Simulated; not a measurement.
# KCNO: structure types compared, part 3 of 4

2 trial structures of KCNO are relaxed, then compared.

DFT PBE, scalar-relativistic, plane waves, PAW.

## Step 7: A loose first relaxation (candidate B)

input.yaml

```yaml
crystal:
  lattice:
    - [0.0, 4.297554, 4.389186]
    - [3.573556, 0.0, 4.389186]
    - [3.573556, 4.297554, 0.0]
  atoms:
    - { symbol: K, position: [0.25, 0.25, 0.25] }
    - { symbol: K, position: [0.75, 0.75, 0.75] }
    - { symbol: C, position: [0.0, 0.0, 0.0] }
    - { symbol: C, position: [0.5, 0.5, 0.5] }
    - { symbol: "N", position: [0.357716, 0.357716, 0.642284] }
    - { symbol: "N", position: [0.642284, 0.642284, 0.357716] }
    - { symbol: O, position: [0.863193, 0.136807, 0.863193] }
    - { symbol: O, position: [0.136807, 0.863193, 0.136807] }
basis:
  ecutwfc: 420
kpoints:
  mp_grid: { grid: [4, 4, 4] }
hamiltonian:
  xc: pbe
scf:
  occupations: { method: gaussian, width: 0.1 }
  lower_state_search: "off"
output:
  forces: true
  stress: true
  eigenvalues: true
relax:
  adjacent_minimum: "off"
  f_tol: 0.04
  max_steps: 70
  cell: { stress_tol: 0.4 }
```

The run is started by

```
$ dft run input.yaml --threads 1 --pin off --max-ram 2560MiB --backend cpu --events-out ev --progress --plain --runs-dir out
```

Log:

```text
Warning: RAYON_NUM_THREADS=1 ignored (pool sized by the plan → 1); use --threads N
Engine: dft, aarch64-unknown-linux-gnu
Pseudopotentials: kind: paw
Pseudopotential: K, paw, valence charge 9, recommended cutoff 420 eV (normal), K.paw
Pseudopotential: C, paw, valence charge 4, recommended cutoff 420 eV (normal), C.paw
Pseudopotential: N, paw, valence charge 5, recommended cutoff 420 eV (normal), N.paw
Pseudopotential: O, paw, valence charge 6, recommended cutoff 420 eV (normal), O.paw
Functional definition: PBE
  parameter kappa = 0.804
  parameter beta = 0.06672455060314922
  exchange = pbe_x(kappa = kappa, mu = beta*pi^2/3)
  correlation = pbe_c(beta = beta)
Crystal: 8 atoms, lattice volume = 134.814 Å³
Basis set: ecut = 420 eV, 2651 PW (Γ), exchange–correlation on 90×80×80 points (8 copies of the dense FFT grid, shifted against one another)
Bands: 32, of which v1, the nominal top of the filled ones, is band 24 counted from 1 (23 counted from 0)
Symmetry: 8 space group operations
Space group: Fmmm (ITA 69), of the structure as read, at distance tolerance 5.1e-5 Å
k-points: 18 of 64
Non-local potential: K, projectors of the file, l = 0: 3, l = 1: 2, l = 2: 2
Non-local potential: C, projectors of the file, l = 0: 2, l = 1: 2, l = 2: 1
Non-local potential: N, projectors of the file, l = 0: 2, l = 1: 2, l = 2: 1
Non-local potential: O, projectors of the file, l = 0: 2, l = 1: 2, l = 2: 1
PAW form: soft (Blöchl's): semilocal exchange-correlation on the pseudo side does not see the compensation charge
PAW one-centre angular grid: K, 110 points (default); XC on 64 Gauss nodes
PAW one-centre angular grid: C, 110 points (default); XC on 64 Gauss nodes
PAW one-centre angular grid: N, 110 points (default); XC on 64 Gauss nodes
PAW one-centre angular grid: O, 110 points (default); XC on 64 Gauss nodes
Initial density: superposition of atomic densities (neutral atoms: chi_scale 0, normalization atom), corrected by the library's trained network
Initial wavefunctions: pseudopotential atomic-orbital guess
Functional: x = pbe(κ = 0.804, μ = 0.2195149727645171), c = pbe(β = 0.06672455060314922)
SCF iter   1: F=—  HF=-5481.455567 eV  |F-HF|=—  |Δ(HF+E_count)|=         —  Δρ=6.94e-3  dr2=1.15e-1  ethr=1.77e-3  ⟨swp⟩=6.6  Hψ=2844  notcnv=0
preconditioner: auto → Resta (q_TF=auto, 2.297 Å⁻¹)  ε∞=3.1  [insulator: Δε(μ)=2.319 eV  Ē_g=13.867 eV  σ=0.100 eV  W_gap=1.00  n_scr=26 (ndim 8)  ℏωp=20.2 eV  f_vac=0.055  D(μ)=0.00/eV (n_scr^D=0)  ε∞_Penn≈3.1]
SCF iter   2: F=—  HF=-5481.426005 eV  |F-HF|=—  |Δ(HF+E_count)|=   2.96e-2  Δρ=3.09e-3  dr2=2.04e-2  ethr=2.39e-4  ⟨swp⟩=2.0  Hψ=982  notcnv=0  defer=15
SCF iter   3: F=—  HF=-5481.420970 eV  |F-HF|=—  |Δ(HF+E_count)|=   5.03e-3  Δρ=1.77e-3  dr2=6.69e-3  ethr=4.26e-5  ⟨swp⟩=2.0  Hψ=864  notcnv=0  defer=15
SCF iter   4: F=—  HF=-5481.419324 eV  |F-HF|=—  |Δ(HF+E_count)|=   1.65e-3  Δρ=6.32e-4  dr2=8.77e-4  ethr=1.39e-5  ⟨swp⟩=2.3  Hψ=1069  notcnv=0  defer=41
SCF iter   5: F=—  HF=-5481.419245 eV  |F-HF|=—  |Δ(HF+E_count)|=   7.88e-5  Δρ=2.54e-4  dr2=8.18e-5  ethr=1.83e-6  ⟨swp⟩=2.2  Hψ=880  notcnv=0  defer=41
SCF iter   6: F=—  HF=-5481.419435 eV  |F-HF|=—  |Δ(HF+E_count)|=   1.90e-4  Δρ=1.21e-4  dr2=1.62e-5  ethr=1.70e-7  ⟨swp⟩=2.0  Hψ=926  notcnv=0  defer=41
SCF iter   7: F=—  HF=-5481.419439 eV  |F-HF|=—  |Δ(HF+E_count)|=   4.06e-6  Δρ=2.74e-5  dr2=1.06e-6  ethr=3.38e-8  ⟨swp⟩=2.0  Hψ=898  notcnv=0  defer=41
SCF iter   8: F=-5481.419440 eV  HF=-5481.419440 eV  |F-HF|=1.15e-7  |Δ(HF+E_count)|=   8.44e-7  Δρ=6.33e-6  dr2=6.33e-8  ethr=2.08e-10  ⟨swp⟩=9.8  Hψ=3164  notcnv=0
SCF 1 converged in 8 iterations: F = -5481.419440 eV  dr2 = 6.33e-8
relax step   1: F+E_penalty+E_count = -5481.41944018 eV  Δ(F+E_penalty+E_count) = +0.000e0 eV  max|allowed force component| = 6.236e-1 eV/Å  Δτ_max = 0.0000 Å  P = -0.925 GPa  Ω = 134.814 Å³  (8 SCF iters, dr2 threshold 1.00e-7 eV, accepted)
Crystal: 8 atoms, lattice volume = 132.682 Å³
Basis set: ecut = 420 eV, 2591 PW (Γ), exchange–correlation on 90×80×80 points (8 copies of the dense FFT grid, shifted against one another)
Initial density: handed on by an earlier stage of this run
Initial wavefunctions: those handed on with the density
iter 1 solved again at ethr=1.08e-5 eV; its pass at ethr=3.10e-3 eV (dr2=5.17e-3 eV) is discarded
SCF iter   1: F=—  HF=-5481.434026 eV  |F-HF|=—  |Δ(HF+E_count)|=         —  Δρ=2.84e-3  dr2=5.66e-3  ethr=1.08e-5  ⟨swp⟩=2.0  Hψ=3104  notcnv=0
preconditioner: auto → Resta (q_TF=auto, 2.303 Å⁻¹)  ε∞=3.2  [insulator: Δε(μ)=2.120 eV  Ē_g=13.862 eV  σ=0.100 eV  W_gap=1.00  n_scr=26 (ndim 8)  ℏωp=20.4 eV  f_vac=0.061  D(μ)=0.00/eV (n_scr^D=0)  ε∞_Penn≈3.2]
SCF iter   2: F=—  HF=-5481.432632 eV  |F-HF|=—  |Δ(HF+E_count)|=   1.39e-3  Δρ=1.40e-3  dr2=1.18e-3  ethr=1.08e-5  ⟨swp⟩=2.0  Hψ=768  notcnv=0
SCF iter   3: F=—  HF=-5481.432397 eV  |F-HF|=—  |Δ(HF+E_count)|=   2.35e-4  Δρ=4.70e-4  dr2=3.07e-4  ethr=2.46e-6  ⟨swp⟩=2.0  Hψ=936  notcnv=0
SCF iter   4: F=—  HF=-5481.432509 eV  |F-HF|=—  |Δ(HF+E_count)|=   1.12e-4  Δρ=1.24e-4  dr2=3.11e-5  ethr=6.39e-7  ⟨swp⟩=2.1  Hψ=908  notcnv=0
SCF iter   5: F=—  HF=-5481.432510 eV  |F-HF|=—  |Δ(HF+E_count)|=   6.46e-7  Δρ=6.36e-5  dr2=5.15e-6  ethr=6.47e-8  ⟨swp⟩=2.3  Hψ=864  notcnv=0
SCF iter   6: F=—  HF=-5481.432510 eV  |F-HF|=—  |Δ(HF+E_count)|=   6.17e-8  Δρ=3.08e-5  dr2=9.74e-7  ethr=1.07e-8  ⟨swp⟩=2.0  Hψ=972  notcnv=0
SCF iter   7: F=-5481.432510 eV  HF=-5481.432510 eV  |F-HF|=4.79e-8  |Δ(HF+E_count)|=   3.55e-8  Δρ=5.69e-6  dr2=3.76e-8  ethr=1.67e-9  ⟨swp⟩=6.4  Hψ=2566  notcnv=0
SCF 2 converged in 7 iterations: F = -5481.432510 eV  dr2 = 3.76e-8
relax step   2: F+E_penalty+E_count = -5481.43250959 eV  Δ(F+E_penalty+E_count) = -1.307e-2 eV  max|allowed force component| = 5.913e-2 eV/Å  Δτ_max = 0.0164 Å  P = +0.111 GPa  Ω = 132.682 Å³  energy of the carried Pulay correction = +5.419e-3 eV  (7 SCF iters, dr2 threshold 8.00e-7 eV, accepted)
Crystal: 8 atoms, lattice volume = 133.688 Å³
Basis set: ecut = 420 eV, 2611 PW (Γ), exchange–correlation on 90×80×80 points (8 copies of the dense FFT grid, shifted against one another)
iter 1 solved again at ethr=1.66e-6 eV; its pass at ethr=3.10e-3 eV (dr2=7.97e-4 eV) is discarded
SCF iter   1: F=—  HF=-5481.430952 eV  |F-HF|=—  |Δ(HF+E_count)|=         —  Δρ=9.11e-4  dr2=7.24e-4  ethr=1.66e-6  ⟨swp⟩=2.6  Hψ=2859  notcnv=0
preconditioner: auto → Resta (q_TF=auto, 2.300 Å⁻¹)  ε∞=3.2  [insulator: Δε(μ)=2.045 eV  Ē_g=13.835 eV  σ=0.100 eV  W_gap=1.00  n_scr=26 (ndim 8)  ℏωp=20.3 eV  f_vac=0.068  D(μ)=0.00/eV (n_scr^D=0)  ε∞_Penn≈3.2]
SCF iter   2: F=—  HF=-5481.430773 eV  |F-HF|=—  |Δ(HF+E_count)|=   1.79e-4  Δρ=4.42e-4  dr2=1.67e-4  ethr=1.51e-6  ⟨swp⟩=2.0  Hψ=936  notcnv=0
SCF iter   3: F=—  HF=-5481.430911 eV  |F-HF|=—  |Δ(HF+E_count)|=   1.38e-4  Δρ=1.75e-4  dr2=4.95e-5  ethr=3.48e-7  ⟨swp⟩=2.3  Hψ=915  notcnv=0
SCF iter   4: F=—  HF=-5481.430899 eV  |F-HF|=—  |Δ(HF+E_count)|=   1.20e-5  Δρ=5.06e-5  dr2=3.55e-6  ethr=1.03e-7  ⟨swp⟩=2.3  Hψ=845  notcnv=0
SCF iter   5: F=—  HF=-5481.430899 eV  |F-HF|=—  |Δ(HF+E_count)|=   4.09e-7  Δρ=2.88e-5  dr2=9.64e-7  ethr=7.40e-9  ⟨swp⟩=2.0  Hψ=972  notcnv=0
SCF iter   6: F=-5481.430899 eV  HF=-5481.430899 eV  |F-HF|=1.46e-8  |Δ(HF+E_count)|=   1.11e-7  Δρ=7.52e-6  dr2=5.70e-8  ethr=4.55e-10  ⟨swp⟩=4.2  Hψ=2665  notcnv=0
SCF 3 converged in 6 iterations: F = -5481.430899 eV  dr2 = 5.70e-8
relax step   3: F+E_penalty+E_count = -5481.43089884 eV  Δ(F+E_penalty+E_count) = +1.611e-3 eV  max|allowed force component| = 4.527e-3 eV/Å  Δτ_max = 0.0067 Å  P = -0.017 GPa  Ω = 133.688 Å³  energy of the carried Pulay correction = +2.851e-3 eV  (6 SCF iters, dr2 threshold 2.19e-7 eV, accepted)
Initial wavefunctions: pseudopotential atomic-orbital guess (no wavefunctions were taken with the density)
iter 1 solved again at ethr=4.35e-8 eV; its pass at ethr=3.10e-3 eV (dr2=2.09e-5 eV) is discarded
SCF iter   1: F=—  HF=-5481.428471 eV  |F-HF|=—  |Δ(HF+E_count)|=         —  Δρ=7.77e-5  dr2=1.02e-6  ethr=4.35e-8  ⟨swp⟩=3.9  Hψ=4535  notcnv=0
preconditioner: auto → Resta (q_TF=auto, 2.300 Å⁻¹)  ε∞=3.2  [insulator: Δε(μ)=2.060 eV  Ē_g=13.840 eV  σ=0.100 eV  W_gap=1.00  n_scr=26 (ndim 8)  ℏωp=20.3 eV  f_vac=0.066  D(μ)=0.00/eV (n_scr^D=0)  ε∞_Penn≈3.2]
SCF iter   2: F=—  HF=-5481.428649 eV  |F-HF|=—  |Δ(HF+E_count)|=   1.78e-4  Δρ=3.91e-5  dr2=2.62e-7  ethr=2.13e-9  ⟨swp⟩=2.1  Hψ=911  notcnv=0
SCF iter   3: F=—  HF=-5481.428651 eV  |F-HF|=—  |Δ(HF+E_count)|=   2.30e-6  Δρ=1.11e-5  dr2=6.20e-8  ethr=5.47e-10  ⟨swp⟩=2.0  Hψ=956  notcnv=0
SCF iter   4: F=-5481.428651 eV  HF=-5481.428651 eV  |F-HF|=1.25e-9  |Δ(HF+E_count)|=   9.55e-8  Δρ=1.10e-6  dr2=1.47e-9  ethr=1.07e-11  ⟨swp⟩=4.7  Hψ=2821  notcnv=0
SCF 4 converged in 4 iterations: F = -5481.428651 eV  dr2 = 1.47e-9
relax step   4: F+E_penalty+E_count = -5481.42865110 eV  Δ(F+E_penalty+E_count) = +2.248e-3 eV  max|allowed force component| = 4.289e-3 eV/Å  Δτ_max = 0.0000 Å  P = -0.043 GPa  Ω = 133.688 Å³  stress off target by 1.43e-1 GPa  SCF on the basis re-selected at this cell (its energy is not comparable with the rows above)  (4 SCF iters)
basis re-selected at this cell: Δ(F+E_penalty+E_count) = +2.248e-3 eV, ΔP = -0.026 GPa vs the last step (what re-selecting the basis moved, of the pressure what is left beyond the Pulay correction that the steps carried, after the strain that the cell walked since its last selection, with what the two solves' SCF thresholds leave and, on support functions, any second-order correction that the steps lacked; it is no measure of the basis error at this ecutwfc). This SCF's stress stands 1.43e-1 GPa from its target on what of the cell is left free (relax.cell.stress_tol is 4.00e-1 GPa) and its largest allowed force component is 4.29e-3 eV/Å (relax.f_tol is 4.00e-2 eV/Å): within both
SCF converged after 4 iterations
Free energy (F): -5481.428651 eV
Harris-Foulkes:  -5481.428651 eV  (|F-HF|=1.25e-9)
Internal energy: -5481.428651 eV  (E = F + TS)
E sigma→0 (E₀):  -5481.428651 eV
Fermi energy:    5.322206 eV
--- Per-component energies (eV) ---
  E_band       = -378.827444
  E_kinetic    = 1292.498843
  E_local      = -2887.122456  (includes V_loc(G=0)·N_el)
  E_nonlocal   = 270.156505
  E_hartree    = 954.864148
  E_xc         = -629.453075
  E_vxc        = -782.913314  (∫ρ·V_xc dr)
  E_paw        = -2333.150890  (= ΣΔE_a)
  E_vpaw       = -181.179876  (= ΣTr[D̂ρ^β])
  E_aug_tail   = 0.005102  (compensation charges beyond the density's cutoff)
  E_ewald      = -2149.226828
  E_smearing   = -0.000000  (= −TS)
  E_closure    = 0.000000  (closes the sum)
  Σ components = -5481.428651   (vs F -5481.428651, Δ=0.00e0)
--- Forces (eV/Å), atoms counted from 1 ---
  atom   1  K      0.00000000     0.00000000    -0.00000000
  atom   2  K     -0.00000000    -0.00000000     0.00000000
  atom   3  C      0.00000000     0.00000000    -0.00000000
  atom   4  C      0.00000000     0.00000000     0.00000000
  atom   5  N      0.00000000     0.00000000     0.00428920
  atom   6  N     -0.00000000    -0.00000000    -0.00428920
  atom   7  O      0.00000000     0.00372076    -0.00000000
  atom   8  O     -0.00000000    -0.00372076     0.00000000
  max |Σ_I F_I| component: 1.34e-28 eV/Å
--- Stress (GPa, compression-positive) ---
        0.036778      -0.000000       0.000000
       -0.000000      -0.142515       0.000000
        0.000000       0.000000      -0.022530
  P = ⅓ Tr σ = -0.0428 GPa (-0.428 kbar)
--- Band table (eV; the first three rows and the last of 18) ---
  k-point 0: bands = ["-25.5673", "-25.5144", "-21.8322", "-20.8725", "-12.7247", "-10.7239", "-9.3004", "-9.1674", "-9.1312", "-8.9929", "-8.9529", "-8.8831", "-6.7203", "-5.5608", "-5.3957", "-5.3320", "-1.9071", "-1.8393", "-0.6313", "0.2976", "0.3441", "0.8754", "4.0149", "4.1431", "6.3508", "6.8932", "6.9379", "9.6401", "10.5692", "10.9142", "11.1086", "11.4818"]
  k-point 1: bands = ["-25.5589", "-25.5216", "-21.8343", "-20.8731", "-12.7347", "-10.7396", "-9.2390", "-9.1700", "-9.1402", "-8.9707", "-8.9556", "-8.9352", "-6.6948", "-5.5332", "-5.3977", "-5.3443", "-1.9183", "-1.8563", "-0.5013", "0.2419", "0.3236", "0.8299", "4.0052", "4.0924", "6.7916", "6.9105", "6.9741", "9.8496", "10.1361", "10.2397", "11.0023", "11.3676"]
  k-point 2: bands = ["-25.5397", "-25.5395", "-21.8364", "-20.8737", "-12.7450", "-10.7531", "-9.1702", "-9.1666", "-9.0850", "-9.0758", "-8.9695", "-8.9287", "-6.6650", "-5.5110", "-5.4064", "-5.3494", "-1.9455", "-1.8609", "-0.3488", "0.1683", "0.3107", "0.7979", "3.9293", "4.0989", "6.7033", "6.9060", "7.9031", "9.2619", "9.6922", "10.2623", "11.0374", "11.1295"]
  k-point 17: bands = ["-25.5599", "-25.5180", "-21.8405", "-20.8738", "-12.7396", "-10.7036", "-9.3118", "-9.2279", "-9.0739", "-9.0248", "-8.9534", "-8.8632", "-6.5975", "-5.4791", "-5.4164", "-5.3816", "-2.0289", "-1.9064", "-0.4474", "0.2623", "0.3456", "0.6817", "4.1426", "4.2910", "6.6203", "6.8662", "7.4741", "9.8812", "10.1642", "10.3762", "10.5046", "10.6122"]
--- Relaxed structure (3 steps of the walk, 3 accepted, 1 SCFs on fresh bases) ---
  F+E_penalty+E_count = -5481.42865110 eV   max|allowed force component| = 4.289e-3 eV/Å   (the final SCF, on the basis selected at the relaxed cell)
  cell:  # Å, volume = 133.6881 Å³
    - [0.0, 4.23927981148957, 4.3980791919132]
    - [3.585153631305688, 0.0, 4.3980791919132]
    - [3.585153631305688, 4.23927981148957, 0.0]
  atoms:
    - { symbol: K, position: [0.2500000000000001, 0.25, 0.24999999999999994] }
    - { symbol: K, position: [0.7500000000000004, 0.75, 0.75] }
    - { symbol: C, position: [3.0877085537201713e-21, 3.0877085537201713e-21, -3.0877085537201713e-21] }
    - { symbol: C, position: [0.5000000000000002, 0.5, 0.4999999999999999] }
    - { symbol: N, position: [0.3581243296378004, 0.35812432963780017, 0.6418756703621997] }
    - { symbol: N, position: [0.6418756703622002, 0.6418756703622, 0.35812432963779994] }
    - { symbol: O, position: [0.8620624271040483, 0.13793757289595188, 0.8620624271040481] }
    - { symbol: O, position: [0.13793757289595215, 0.862062427104048, 0.13793757289595188] }
```

Wall time 19 s (1 thread of Arm Neoverse V1, shared host); peak memory 0.41 GiB.

Relaxation path:

```csv
step,energy from step 1 (eV/cell),largest force component (eV/Å),pressure (GPa),volume (Å³)
1,0.0000,0.6236,-0.92,134.81
2,-0.0131,0.0591,0.11,132.68
3,-0.0115,0.0045,-0.02,133.69
4,-0.0092,0.0043,-0.04,133.69
```

Step 1 is the start. Step 4 repeats the geometry before it on a plane-wave basis chosen anew for that cell, so its energy need not be comparable with the rows above. The walk judges its steps with a correction for the finite basis (Pulay term) that this column leaves out, so accepted steps can climb here and lower ones be refused.

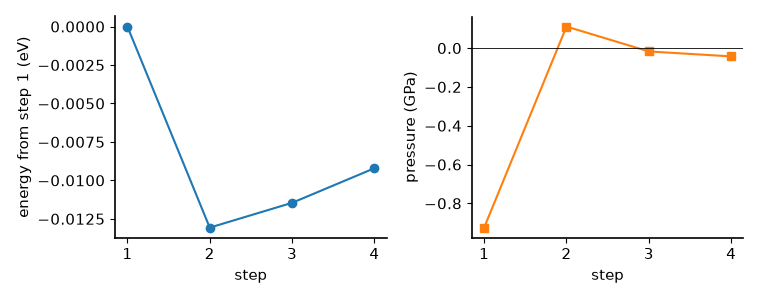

Energy and pressure along the relaxation.

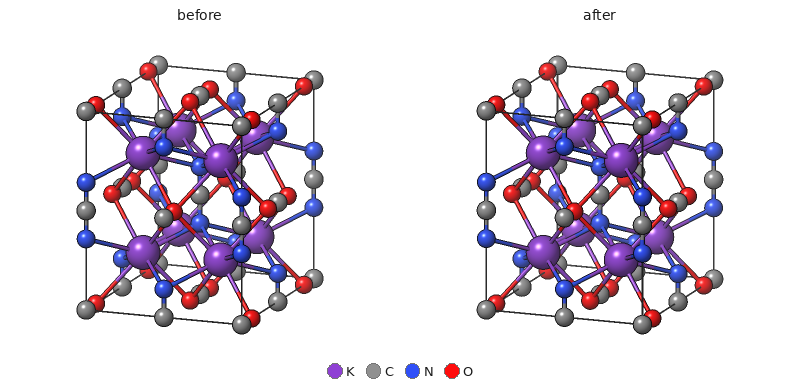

The structure before (left) and after (right) the relaxation, drawn at the same scale.

Lengths and angles in the start's conventional setting:

|  | before | after | change |
| --- | --- | --- | --- |
| a (Å) | 7.147 | 7.170 | +0.3 % |
| b (Å) | 8.595 | 8.479 | -1.4 % |
| c (Å) | 8.778 | 8.796 | +0.2 % |
| volume (Å³/atom) | 16.85 | 16.71 | -0.8 % |
| shortest distance (Å) | 1.176 | 1.170 | -0.5 % |
| space group (0.01 Å) | Fmmm | Fmmm | same |

Forces and stress were held to the start's 8 operations: a distortion of lower symmetry was not tested.

[end of part 3 of 4]
